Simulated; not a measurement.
# How NMR lines of LiFeSi₂O₆ move with temperature

LiFeSi₂O₆ in the orthorhombic space group C222. Each Fe ion has spin 5/2; the little of its spin density that sits at the other nuclei shifts their NMR lines. That density was computed with PBEsol (U = 4 eV on Fe), relaxed atoms and all moments parallel, and scaled down to the polarisation that a field gives above the ordering temperature, as S(S + 1)/(T − θ), with θ set to zero, which leaves the size of the shifts rough.

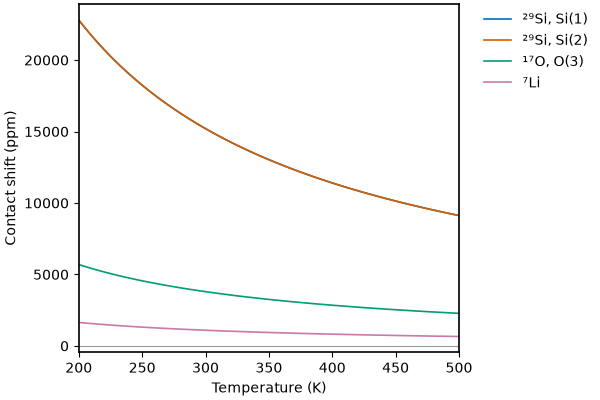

Si(1) and Si(2) shift about equally far; that of Si(1) goes from 20700 ppm at 220 K to 9500 ppm at 480 K. Nearest Fe atoms: two at 3.29 Å from Si(1); two at 3.29 Å from Si(2). With θ = 0 each shift is proportional to 1/T, which is Curie's law; couplings between the moments change that. A line that moves so with temperature is how one tells a paramagnetic shift from an ordinary chemical shift, which hardly moves. Orbital shifts and those from an anisotropic g aren't included. The run says nothing on whether this crystal structure is the stable one.

The run (SCF and fields at the nuclei, PBEsol+U, spin-polarised, LiFeSi2O6, 20 atoms, k-mesh 3×5×4, cutoff 420 eV) took 38 s on 4 threads of AMD EPYC 9R14 (Zen 4), shared host.
